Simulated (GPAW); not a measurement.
# Which band structure is which?

RbCl and RbBr in one structure type (Fm3̄m), both from a PBE calculation by GPAW. They differ in one element alone, Cl and Br, which stand in one column of the periodic table. Each panel has its zero at its own valence-band top.

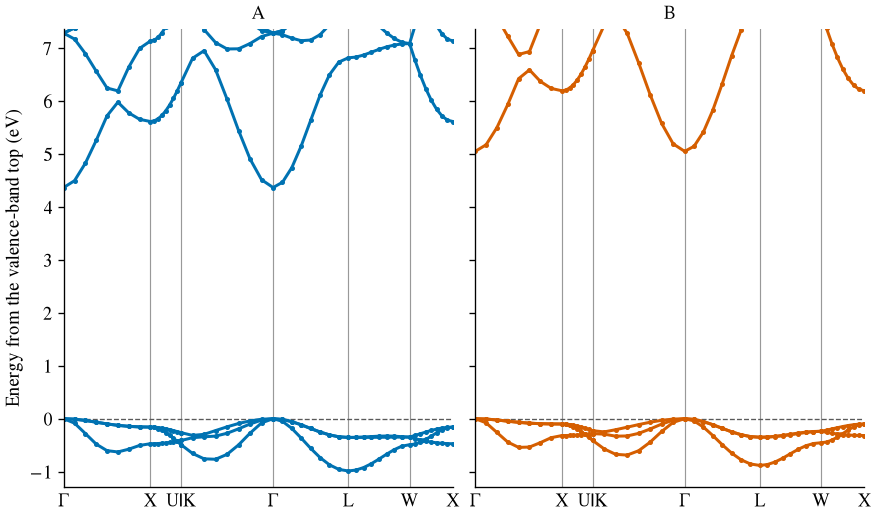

**Which panel shows which compound? The gap falls down the column in these runs.**

A is RbBr and B is RbCl.

```
compound  a (Å)  gap on the path (eV)    kind  valence top  conduction bottom
    RbCl   6.55                  5.05  direct            Γ                  Γ
    RbBr   6.85                  4.37  direct            Γ                  Γ
```

Both gaps are direct on this path. Spin–orbit coupling is left out, which matters most for the heaviest of them.

Measured cost of this study's runs, whether or not they are used above (GPAW, PBE, 2 atoms, cutoff 450 eV), on shared hosts:

| run | formula | k-mesh | hardware | wall time |
| --- | --- | --- | --- | --- |
| SCF | RbCl | 6×6×6 | 4 MPI ranks of Arm Neoverse V2 | 4.8 s |
| bands | RbCl | – | 4 MPI ranks of Arm Neoverse V2 | 7.3 s |
| SCF | RbBr | 6×6×6 | 8 MPI ranks of Arm Neoverse V2 | 3.9 s |
| bands | RbBr | – | 8 MPI ranks of Arm Neoverse V2 | 4.9 s |

Each time is that of one step. Some steps read the files of earlier runs, which need not all be listed here.
